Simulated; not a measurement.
# CHGeSi (sextet): correlated methods under varied settings

What do other methods and options give for CHGeSi (sextet) at this geometry, and how long do they take?

Method: the settings change from run to run; program: unnamed code, Gaussian basis.

25 further runs of the same task are left out: 11 that didn't finish, 14 set aside as unsound or not needed.

## 1. What is computed

The geometry is a PBE0/def2-TZVP stationary point (not a proven minimum) of the parent state, kept for this charge and spin. No spin-orbit coupling is included. The filled d shell of Ge may be among the frozen orbitals whatever the setting's name suggests; the logs give the count.

4 atoms, charge 0, spin multiplicity 6.

Atoms are counted from 1 here; the program's logs count them from 0.

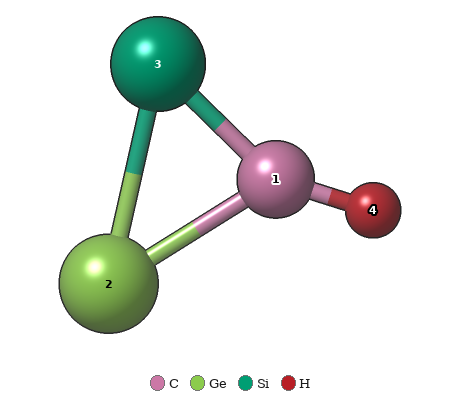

The structure; carbon pink, germanium green, silicon teal, hydrogen red; atoms are numbered from 1 in the order of the file.

Coordinates:

```
C     0.0000   -1.1672   -0.9187
Ge    0.0000    0.0516    0.7771
Si    0.0000    0.4463   -1.5809
H     0.0000   -2.2453   -1.0052
```

## 2. MP2 on UHF/def2-SVP

Contents of in.yaml:

```yaml
crystal:
  periodic: [false, false, false]
  atoms:
    - {symbol: C, position_ang: [0.000000, -1.167235, -0.918730]}
    - {symbol: Ge, position_ang: [0.000000, 0.051595, 0.777104]}
    - {symbol: Si, position_ang: [0.000000, 0.446300, -1.580923]}
    - {symbol: H, position_ang: [0.000000, -2.245258, -1.005219]}
basis:
  gaussian: {orbitals: def2-SVP}
magnetization: {spin_polarized: true, initial_magnetization: 5}
correlation: {method: mp2, electrons: outside_noble_gas}
accuracy: high
output: {forces: true}
```

Command:

```bash
$ dft run in.yaml --threads 1 --pin off --events-out ev --progress --plain --max-ram 2393MiB
```

The log of the run:

```text
Functional definition: HF
  name "HF"
  cite "Fock, Z. Phys. 61, 126 (1930) doi:10.1007/BF01340294"
  parent pbe
  exchange = exact_x
  correlation = 0
1335 factors; integrals over basis functions are off by at most 4.5e-9 eV
mean field evaluation 1: about -65364.0917 eV, gradient 1.0e1 eV
mean field evaluation 2: about -65364.1579 eV, gradient 1.0e1 eV
mean field evaluation 4: about -65365.1363 eV, gradient 2.0e0 eV
mean field evaluation 8: about -65365.1917 eV, gradient 3.2e-1 eV
mean field evaluation 16: about -65365.2143 eV, gradient 2.7e-4 eV
mean field -65365.21426812 eV, -2402.1273182197 hartree, gradient 2.0e-8 eV, S^2 8.797163; 2 other end points of the search recorded, 0 dependent functions left out
20 core orbitals not correlated: weight in the atoms' cores, before any rotation towards them, 0.999 or more for the frozen orbitals, at most 0.001 for the correlated occupied ones
reference -65365.21426812 eV, -2402.1273182197 hartree; 9, 4 occupied and 40, 45 virtual orbitals, 1335 factors
second order -5.89686753 eV of doubles, -0.00000000 eV of singles
the calculation of the forces begins
mean field evaluation 32: about -65365.1447 eV, gradient 2.4e-1 eV
Total energy: -65371.11113564 eV, -2402.3440241043 hartree
Atom 0 at     0.000000    -1.167235    -0.918730 Å, force     0.000000    -4.405620     2.391140 eV/Å
Atom 1 at     0.000000     0.051595     0.777104 Å, force    -0.000000     0.106111     0.463506 eV/Å
Atom 2 at     0.000000     0.446300    -1.580923 Å, force     0.000000     4.623828    -2.413539 eV/Å
Atom 3 at     0.000000    -2.245258    -1.005219 Å, force     0.000000    -0.324320    -0.441107 eV/Å
Dipole moment:     0.000000    -0.290203     0.074735 e Å
```

It took 6.5 s on 1 thread of Intel Xeon Platinum 8488C, shared host; peak memory 0.25 GiB.

From the report: ⟨S²⟩ of the determinant 8.797 (pure sextet: 8.75).

## 3. MP2 on ROHF/6-31G*

Changes to in.yaml since step 2:

```diff
@@ -8,6 +8,5 @@
 basis:
-  gaussian: {orbitals: def2-SVP}
-magnetization: {spin_polarized: true, initial_magnetization: 5}
+  gaussian: {orbitals: "6-31G*"}
+magnetization: {spin_polarized: false, initial_magnetization: 5}
 correlation: {method: mp2, electrons: outside_noble_gas}
-accuracy: high
-output: {forces: true}
+scf: {lower_state_search: off}
```

Launched as before.

The log of the run, cut to the lines that bear on the results:

```text
Functional definition: HF
  name "HF"
  cite "Fock, Z. Phys. 61, 126 (1930) doi:10.1007/BF01340294"
  parent pbe
[...]
650 factors; integrals over basis functions are off by at most 1.0e-3 eV
[...]
mean field -65367.24879367 eV, -2402.2020856550 hartree, gradient 1.9e-6 eV, S^2 8.750000; 0 other end points of the search recorded, 0 dependent functions left out
20 core orbitals not correlated: weight in the atoms' cores, before any rotation towards them, 0.999 or more for the frozen orbitals, at most 0.000 for the correlated occupied ones
reference -65367.24879367 eV, -2402.2020856550 hartree; 9, 4 occupied and 42, 47 virtual orbitals, 650 factors
second order -5.92936597 eV of doubles, -0.17112776 eV of singles
Total energy: -65373.34928741 eV, -2402.4262746646 hartree
Checks for a lower state left out: stability, starts, cluster_reference, orbital_swaps, neighbouring_geometries, increment
```

It took 1.1 s on 1 thread of Intel Xeon Platinum 8488C, shared host.

## 4. CCSD on ROHF/STO-3G

Changes to in.yaml since step 3:

```diff
@@ -8,5 +8,5 @@
 basis:
-  gaussian: {orbitals: "6-31G*"}
+  gaussian: {orbitals: STO-3G}
 magnetization: {spin_polarized: false, initial_magnetization: 5}
-correlation: {method: mp2, electrons: outside_noble_gas}
-scf: {lower_state_search: off}
+correlation: {method: ccsd, electrons: all}
+output: {forces: true}
```

Launched as before.

The log of the run, cut to the lines that bear on the results:

```text
Functional definition: HF
  name "HF"
  cite "Fock, Z. Phys. 61, 126 (1930) doi:10.1007/BF01340294"
  parent pbe
[...]
350 factors; integrals over basis functions are off by at most 2.5e-5 eV
[...]
mean field -64627.96521307 eV, -2375.0339151721 hartree, gradient 2.9e-6 eV, S^2 8.750000; 5 other end points of the search recorded, 0 dependent functions left out
determinant -64627.96521307 eV, -2375.0339151721 hartree, with singles and doubles -64630.94269299 eV, -2375.1433355411 hartree
determinant -64625.74130251 eV, -2374.9521879666 hartree, with singles and doubles -64628.73788701 eV, -2375.0623104158 hartree
determinant -64625.49294224 eV, -2374.9430608950 hartree, with singles and doubles -64628.46055827 eV, -2375.0521187723 hartree
determinant -64624.95270282 eV, -2374.9232074625 hartree, with singles and doubles -64628.31083506 eV, -2375.0466165459 hartree
reference -64627.96521307 eV, -2375.0339151721 hartree; 29, 24 occupied and 4, 9 virtual orbitals, 350 factors
second order -2.00893846 eV of doubles, -0.10671850 eV of singles
cycle   1  -2.97666865 eV  change    8.1e-4 eV  update   3.1e-3
[...]
cycle  15  -2.97749091 eV  change    4.7e-7 eV  update   4.8e-7
[...]
Total energy: -64630.94270398 eV, -2375.1433359448 hartree
Atom 0 at     0.000000    -1.167235    -0.918730 Å, force    -0.000000    -4.349860     3.208665 eV/Å
Atom 1 at     0.000000     0.051595     0.777104 Å, force     0.000000    -0.314563    -0.591897 eV/Å
Atom 2 at     0.000000     0.446300    -1.580923 Å, force    -0.000000     5.759809    -2.360089 eV/Å
Atom 3 at     0.000000    -2.245258    -1.005219 Å, force    -0.000000    -1.095386    -0.256679 eV/Å
Dipole moment:    -0.000000    -0.038591     0.041147 e Å
```

Run time: 9 s. Hardware: 1 thread of Intel Xeon Platinum 8488C, shared host.

From the report: correlation -2.9775 eV; T1 0.016; largest double amplitude 0.08.

## 5. CCSD on UHF/STO-3G

Changes to in.yaml since step 4:

```diff
@@ -9,4 +9,5 @@
   gaussian: {orbitals: STO-3G}
-magnetization: {spin_polarized: false, initial_magnetization: 5}
+magnetization: {spin_polarized: true, initial_magnetization: 5}
+hamiltonian: {pseudopotentials: {relativity: scalar}}
 correlation: {method: ccsd, electrons: all}
-output: {forces: true}
+accuracy: high
```

Same command.

The log of the run, cut to the lines that bear on the results:

```text
Functional definition: HF
  name "HF"
  cite "Fock, Z. Phys. 61, 126 (1930) doi:10.1007/BF01340294"
  parent pbe
[...]
528 factors; integrals over basis functions are off by at most 1.0e-8 eV
[...]
mean field -65098.51597395 eV, -2392.3263366836 hartree, gradient 8.2e-8 eV, S^2 8.785058; 2 other end points of the search recorded, 0 dependent functions left out
determinant -65098.51597395 eV, -2392.3263366836 hartree, with singles and doubles -65101.24974628 eV, -2392.4268009640 hartree
determinant -65096.12829388 eV, -2392.2385910596 hartree, with singles and doubles -65098.77365806 eV, -2392.3358064001 hartree
determinant -65095.41673565 eV, -2392.2124417771 hartree, with singles and doubles -65098.60247139 eV, -2392.3295154059 hartree
reference -65098.51597395 eV, -2392.3263366836 hartree; 29, 24 occupied and 4, 9 virtual orbitals, 528 factors
second order -1.84572496 eV of doubles, -0.00000000 eV of singles
cycle   1  -2.73213194 eV  change    1.6e-3 eV  update   4.0e-3
[...]
cycle  27  -2.73307426 eV  change    1.8e-9 eV  update   2.6e-9
Total energy: -65101.24904821 eV, -2392.4267753101 hartree
Relativity: scalar
```

Run time: 5.5 s. Hardware: 1 thread of Intel Xeon Platinum 8488C, shared host.

From the report: ⟨S²⟩ of the determinant 8.785 (pure sextet: 8.75); correlation -2.7331 eV; T1 0.018; largest double amplitude 0.08.

## 6. BCCD on ROHF/STO-3G

Changes to in.yaml since step 5:

```diff
@@ -9,5 +9,3 @@
   gaussian: {orbitals: STO-3G}
-magnetization: {spin_polarized: true, initial_magnetization: 5}
-hamiltonian: {pseudopotentials: {relativity: scalar}}
-correlation: {method: ccsd, electrons: all}
-accuracy: high
+magnetization: {spin_polarized: false, initial_magnetization: 5}
+correlation: {method: bccd, electrons: valence}
```

The command is unchanged.

The log of the run, cut to the lines that bear on the results:

```text
Functional definition: HF
  name "HF"
  cite "Fock, Z. Phys. 61, 126 (1930) doi:10.1007/BF01340294"
  parent pbe
[...]
350 factors; integrals over basis functions are off by at most 2.5e-5 eV
[...]
mean field -64627.96521307 eV, -2375.0339151721 hartree, gradient 2.9e-6 eV, S^2 8.750000; 5 other end points of the search recorded, 0 dependent functions left out
determinant -64627.96521307 eV, -2375.0339151721 hartree, with singles and doubles -64630.85870697 eV, -2375.1402491118 hartree
determinant -64625.74130251 eV, -2374.9521879666 hartree, with singles and doubles -64628.65816863 eV, -2375.0593808192 hartree
determinant -64625.49294224 eV, -2374.9430608950 hartree, with singles and doubles -64628.37371018 eV, -2375.0489271641 hartree
determinant -64624.95270282 eV, -2374.9232074625 hartree, with singles and doubles -64628.22542571 eV, -2375.0434778102 hartree
15 core orbitals not correlated: weight in the atoms' cores, before any rotation towards them, 1.000 or more for the frozen orbitals, at most 0.000 for the correlated occupied ones
reference -64627.96521307 eV, -2375.0339151721 hartree; 14, 9 occupied and 4, 9 virtual orbitals, 350 factors
second order -1.91565032 eV of doubles, -0.10573366 eV of singles
cycle   1  -2.90267477 eV  change   -9.2e-3 eV  update   1.2e-2
[...]
cycle  12  -2.89619529 eV  change    1.6e-5 eV  update   1.3e-5
Total energy: -64630.86140836 eV, -2375.1403483860 hartree
```

Run time: 1.8 s. Hardware: 1 thread of Intel Xeon Platinum 8488C, shared host.

From the report: correlation -2.8962 eV; largest double amplitude 0.08.

## 7. CCSD on UHF/cc-pVDZ

Changes to in.yaml since step 6:

```diff
@@ -8,4 +8,4 @@
 basis:
-  gaussian: {orbitals: STO-3G}
-magnetization: {spin_polarized: false, initial_magnetization: 5}
-correlation: {method: bccd, electrons: valence}
+  gaussian: {orbitals: cc-pVDZ}
+magnetization: {spin_polarized: true, initial_magnetization: 5}
+correlation: {method: ccsd, electrons: valence, diis_vectors: 4}
```

The command is unchanged.

The log of the run, cut to the lines that bear on the results:

```text
Functional definition: HF
  name "HF"
  cite "Fock, Z. Phys. 61, 126 (1930) doi:10.1007/BF01340294"
  parent pbe
[...]
691 factors; integrals over basis functions are off by at most 6.2e-4 eV
[...]
mean field -65374.97684307 eV, -2402.4860862321 hartree, gradient 1.5e-6 eV, S^2 8.797263; 6 other end points of the search recorded, 0 dependent functions left out
determinant -65374.97684307 eV, -2402.4860862321 hartree, with singles and doubles -65382.47814517 eV, -2402.7617539996 hartree
determinant -65373.39119058 eV, -2402.4278145777 hartree, with singles and doubles -65380.97755543 eV, -2402.7066083436 hartree
determinant -65373.24105903 eV, -2402.4222973452 hartree, with singles and doubles -65380.59447821 eV, -2402.6925305154 hartree
determinant -65371.88587745 eV, -2402.3724953405 hartree, with singles and doubles -65379.56154811 eV, -2402.6545710347 hartree
15 core orbitals not correlated: weight in the atoms' cores, before any rotation towards them, 1.000 or more for the frozen orbitals, at most 0.000 for the correlated occupied ones
reference -65374.97684307 eV, -2402.4860862321 hartree; 14, 9 occupied and 35, 40 virtual orbitals, 691 factors
second order -6.41800025 eV of doubles, -0.00000000 eV of singles
cycle   1  -7.50057949 eV  change    7.2e-4 eV  update   4.4e-3
[...]
cycle   9  -7.50548646 eV  change   -8.1e-6 eV  update   1.1e-5
Total energy: -65382.48232953 eV, -2402.7619077719 hartree
```

It took 12 s on 1 thread of Intel Xeon Platinum 8488C, shared host.

From the report: ⟨S²⟩ of the determinant 8.797 (pure sextet: 8.75); correlation -7.5055 eV; T1 0.030; largest double amplitude 0.06.

## 8. HF/STO-3G

Changes to in.yaml since step 7:

```diff
@@ -8,4 +8,7 @@
 basis:
-  gaussian: {orbitals: cc-pVDZ}
+  gaussian: {orbitals: STO-3G, fitting: {mean_field: def2-universal-jkfit}, point_charges: [{charge: -1.00, position_ang: [4.325, -0.851, 0.502]}]}
 magnetization: {spin_polarized: true, initial_magnetization: 5}
-correlation: {method: ccsd, electrons: valence, diis_vectors: 4}
+hamiltonian: {xc: hf}
+accuracy: high
+scf: {lower_state_search: light}
+output: {orbitals: {seedname: orbitals}}
```

The command is unchanged.

The log of the run:

```text
Functional definition: HF
  name "HF"
  cite "Fock, Z. Phys. 61, 126 (1930) doi:10.1007/BF01340294"
  parent pbe
  exchange = exact_x
  correlation = 0
487 factors; integrals over basis functions are off by at most 1.6e-2 eV
mean field evaluation 1: about -64627.5565 eV, gradient 6.4e0 eV
mean field evaluation 2: about -64628.0118 eV, gradient 2.5e0 eV
mean field evaluation 4: about -64628.1724 eV, gradient 7.9e-1 eV
mean field evaluation 8: about -64628.2459 eV, gradient 1.6e-3 eV
mean field evaluation 16: about -64616.8270 eV, gradient 9.5e0 eV
mean field -64628.24590649 eV, -2375.0442304651 hartree, gradient 2.2e-8 eV, S^2 8.785368; 1 other end points of the search recorded, 0 dependent functions left out
reference -64628.24590649 eV, -2375.0442304651 hartree; 29, 24 occupied and 4, 9 virtual orbitals, 487 factors
Total energy: -64628.24590649 eV, -2375.0442304651 hartree
```

Run time: 0.57 s. Hardware: 1 thread of Intel Xeon Platinum 8488C, shared host.

From the report: ⟨S²⟩ of the determinant 8.785 (pure sextet: 8.75).

## 9. CCSD(T) on UHF/cc-pVDZ

Contents of in.yaml:

```yaml
crystal:
  periodic: [false, false, false]
  atoms:
    - {symbol: C, position_ang: [0.000000, -1.167235, -0.918730]}
    - {symbol: Ge, position_ang: [0.000000, 0.051595, 0.777104]}
    - {symbol: Si, position_ang: [0.000000, 0.446300, -1.580923]}
    - {symbol: H, position_ang: [0.000000, -2.245258, -1.005219]}
basis:
  gaussian: {orbitals: cc-pVDZ}
magnetization: {spin_polarized: true, initial_magnetization: 5}
correlation: {method: ccsd_t, electrons: outside_noble_gas}
accuracy: high
scf: {lower_state_search: full}
```

Same command.

The log of the run, cut to the lines that bear on the results:

```text
Functional definition: HF
  name "HF"
  cite "Fock, Z. Phys. 61, 126 (1930) doi:10.1007/BF01340294"
  parent pbe
[...]
1367 factors; integrals over basis functions are off by at most 4.4e-9 eV
[...]
mean field -65374.97699777 eV, -2402.4860919169 hartree, gradient 7.7e-8 eV, S^2 8.797263; 17 other end points of the search recorded, 0 dependent functions left out
determinant -65374.97699777 eV, -2402.4860919169 hartree, with singles and doubles -65382.00291071 eV, -2402.7442894553 hartree
determinant -65373.39135606 eV, -2402.4278206591 hartree, with singles and doubles -65380.50479688 eV, -2402.6892347875 hartree
determinant -65373.24121761 eV, -2402.4223031727 hartree, with singles and doubles -65380.12597210 eV, -2402.6753132335 hartree
determinant -65372.11932217 eV, -2402.3810742758 hartree, with singles and doubles -65379.38681842 eV, -2402.6481498368 hartree
determinant -65371.88603684 eV, -2402.3725011980 hartree, with singles and doubles -65379.08922261 eV, -2402.6372133927 hartree
20 core orbitals not correlated: weight in the atoms' cores, before any rotation towards them, 0.999 or more for the frozen orbitals, at most 0.001 for the correlated occupied ones
reference -65374.97699777 eV, -2402.4860919169 hartree; 9, 4 occupied and 35, 40 virtual orbitals, 1367 factors
second order -5.92611805 eV of doubles, -0.00000000 eV of singles
cycle   1  -7.02560190 eV  change    3.1e-4 eV  update   4.4e-3
[...]
cycle  23  -7.03035609 eV  change  -4.8e-10 eV  update  8.4e-10
perturbative correction -0.29335375 eV, -0.0107805513 hartree
Total energy: -65382.30070761 eV, -2402.7552332894 hartree
```

It took 28 s on 1 thread of Intel Xeon Platinum 8488C, shared host; peak memory 0.28 GiB.

From the report: ⟨S²⟩ of the determinant 8.797 (pure sextet: 8.75); correlation -7.3237 eV; T1 0.039; largest double amplitude 0.06.

## 10. BCCD(T) on UHF/cc-pVDZ

Changes to in.yaml since step 9:

```diff
@@ -10,4 +10,4 @@
 magnetization: {spin_polarized: true, initial_magnetization: 5}
-correlation: {method: ccsd_t, electrons: outside_noble_gas}
+correlation: {method: bccd_t, electrons: outside_noble_gas}
 accuracy: high
-scf: {lower_state_search: full}
+output: {forces: true}
```

Launched as before.

The log of the run, cut to the lines that bear on the results:

```text
Functional definition: HF
  name "HF"
  cite "Fock, Z. Phys. 61, 126 (1930) doi:10.1007/BF01340294"
  parent pbe
[...]
1367 factors; integrals over basis functions are off by at most 4.4e-9 eV
[...]
mean field -65374.97699777 eV, -2402.4860919169 hartree, gradient 7.7e-8 eV, S^2 8.797263; 9 other end points of the search recorded, 0 dependent functions left out
determinant -65374.97699777 eV, -2402.4860919169 hartree, with singles and doubles -65382.00291071 eV, -2402.7442894553 hartree
determinant -65373.39135606 eV, -2402.4278206591 hartree, with singles and doubles -65380.50479688 eV, -2402.6892347875 hartree
determinant -65373.24121759 eV, -2402.4223031722 hartree, with singles and doubles -65380.12597798 eV, -2402.6753134496 hartree
determinant -65372.11932217 eV, -2402.3810742758 hartree, with singles and doubles -65379.38681842 eV, -2402.6481498368 hartree
[...]
20 core orbitals not correlated: weight in the atoms' cores, before any rotation towards them, 0.999 or more for the frozen orbitals, at most 0.001 for the correlated occupied ones
reference -65374.97699777 eV, -2402.4860919169 hartree; 9, 4 occupied and 35, 40 virtual orbitals, 1367 factors
second order -5.92611805 eV of doubles, -0.00000000 eV of singles
cycle   1  -7.02053550 eV  change    5.4e-3 eV  update   1.7e-2
[...]
cycle  30  -7.01738103 eV  change   7.8e-12 eV  update  6.8e-10
perturbative correction -0.31120037 eV, -0.0114364027 hartree
[...]
Total energy: -65382.30557916 eV, -2402.7554123158 hartree
Atom 0 at     0.000000    -1.167235    -0.918730 Å, force     0.000000    -4.866862     1.979339 eV/Å
Atom 1 at     0.000000     0.051595     0.777104 Å, force     0.000000     0.215581     1.712067 eV/Å
Atom 2 at     0.000000     0.446300    -1.580923 Å, force    -0.000000     5.220911    -3.384113 eV/Å
Atom 3 at     0.000000    -2.245258    -1.005219 Å, force    -0.000000    -0.569629    -0.307294 eV/Å
Dipole moment:     0.000000    -0.315806     0.110458 e Å
```

Run time: 40 s. Hardware: 1 thread of Intel Xeon Platinum 8488C, shared host; peak memory 0.53 GiB.

From the report: ⟨S²⟩ of the determinant 8.797 (pure sextet: 8.75); correlation -7.3286 eV; largest double amplitude 0.05.

## 11. All runs side by side

Where basis and cores are those of an earlier UCCSDT(Q)/cc-pVDZ run (-65382.3733 eV), and the state is the same kind, the miss against it is given.

```csv
level,correlated,functions,energy (eV),from UCCSDT(Q) (meV),time
MP2 on UHF/def2-SVP,outside noble gas,69,-65371.1111,,6.5 s
MP2 on ROHF/6-31G*,outside noble gas,71,-65373.3493,,1.1 s
CCSD on ROHF/STO-3G,all,33,-64630.9427,,9 s
CCSD on UHF/STO-3G (relativity set),all,33,-65101.2490,,5.5 s
BCCD on ROHF/STO-3G,valence,33,-64630.8614,,1.8 s
CCSD on UHF/cc-pVDZ,valence,64,-65382.4823,,12 s
HF/STO-3G (beside a point charge),,33,-64628.2459,,0.57 s
CCSD(T) on UHF/cc-pVDZ,outside noble gas,64,-65382.3007,72.6,28 s
BCCD(T) on UHF/cc-pVDZ,outside noble gas,64,-65382.3056,67.7,40 s
```

## 12. Summary of results

| quantity | value |
| --- | --- |
| runs | 9 |
| quickest | HF/STO-3G (beside a point charge), 0.57 s |
| slowest | BCCD(T) on UHF/cc-pVDZ, 40 s |

What this shows: Total energies in different bases, with other cores or another treatment of relativity can't be set against each other. BCCD(T) on UHF/cc-pVDZ took 69 times as long as HF/STO-3G (beside a point charge); the jobs differ in more than the method. Among the correlated runs with a miss given, it spans +68 to +73 meV.
